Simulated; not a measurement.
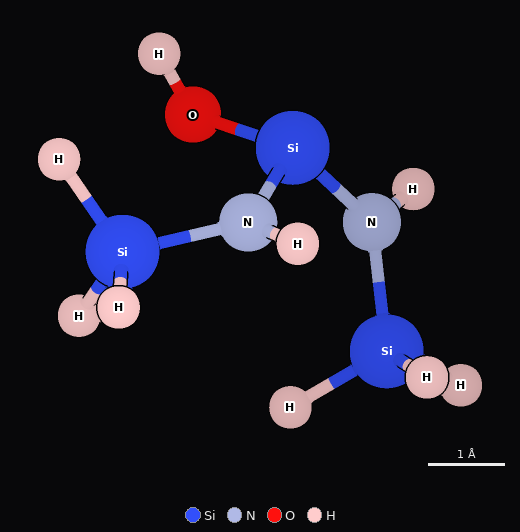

The structure as given in the input (ball-and-stick view, seen at a tilt).

Single-point calculation of Si$_{3}$N$_{2}$H$_{9}$O

- system: Si$_{3}$N$_{2}$H$_{9}$O, multiplicity 2
- method: UKS BLYP-D4/def2-TZVPP

The geometry comes from this level: PBE0-D4/def2-TZVP.

What the program printed:
```
Functional definition: BLYP
  name "BLYP"
  cite "Becke, Phys. Rev. A 38, 3098 (1988) doi:10.1103/PhysRevA.38.3098"
  cite "Lee, Yang & Parr, Phys. Rev. B 37, 785 (1988) doi:10.1103/PhysRevB.37.785"
  parameter beta = 0.0042
  parameter a = 0.04918
  parameter b = 0.132
  parameter c = 0.2533
  parameter d = 0.349
  exchange = b88_x(beta = beta)
  correlation = lyp_c(a = a, b = b, c = c, d = d)
1856 factors; their error is unknown
mean field evaluation 1: about -28783.9764 eV, gradient 8.6e1 eV
mean field evaluation 2: about -28666.3176 eV, gradient 1.7e2 eV
mean field evaluation 4: about -28809.9525 eV, gradient 1.2e1 eV
mean field evaluation 8: about -28810.5426 eV, gradient 3.1e-1 eV
mean field evaluation 16: about -28810.4916 eV, gradient 3.2e-3 eV
mean field -28810.49163362 eV, -1058.7660390829 hartree, gradient 3.1e-5 eV, S^2 0.751442; 0 other end points of the search recorded, 0 dependent functions left out
reference -28810.49207458 eV, -1058.7660552877 hartree; 37, 36 occupied and 308, 309 virtual orbitals, 1856 factors
Total energy: -28811.46611548 eV, -1058.8018506307 hartree
```

The run was set up as follows.

Input file:
```yaml
crystal:
  periodic: [false, false, false]
  atoms:
    - {symbol: Si, position_ang: [0.344780, -0.604448, 0.402557]}
    - {symbol: N, position_ang: [1.255524, -0.386079, -1.031506]}
    - {symbol: Si, position_ang: [0.860130, 0.729321, -2.298499]}
    - {symbol: N, position_ang: [-1.113260, 0.291018, 0.199072]}
    - {symbol: Si, position_ang: [-1.647841, 1.599459, 1.204994]}
    - {symbol: O, position_ang: [1.133544, 0.069184, 1.691286]}
    - {symbol: H, position_ang: [2.088015, -0.941566, -1.158460]}
    - {symbol: H, position_ang: [0.802729, 2.133469, -1.817861]}
    - {symbol: H, position_ang: [1.921869, 0.607374, -3.332602]}
    - {symbol: H, position_ang: [-0.449623, 0.412197, -2.930840]}
    - {symbol: H, position_ang: [-1.776998, -0.043256, -0.484284]}
    - {symbol: H, position_ang: [-0.762597, 2.785516, 1.089278]}
    - {symbol: H, position_ang: [-3.018371, 1.961949, 0.757901]}
    - {symbol: H, position_ang: [-1.702475, 1.206983, 2.639590]}
    - {symbol: H, position_ang: [0.923201, -0.288741, 2.555849]}
basis:
  gaussian: {orbitals: def2-TZVPP}
magnetization: {spin_polarized: true, initial_magnetization: 1}
hamiltonian: {xc: {name: BLYP}, dispersion: d4}
```

Command:
```bash
dft run in.yaml --threads 4 --pin off --events-out ev --progress --plain --max-ram 66560MiB --backend cuda --devices 0, --max-vram 37GiB
```

Results in brief:

| quantity | value |
| --- | --- |
| outcome | converged |
| total energy | −28811.4661 eV |
| mean-field energy | −28810.4921 eV |
| dispersion energy | −0.9740 eV |
| ⟨S²⟩ | 0.751 |
| SCF solution under orbital rotations | stable |
| hardware | 4 CPU threads and a GPU, shared host |
| wall time | 8.5 s (CPU time 5.2 s; the host was busy) |
| peak memory | 0.98 GiB |

Hardware: one NVIDIA H100 GPU, with 4 threads of AMD EPYC 7R13. The machine and GPU were shared with other jobs. The program was a development build.
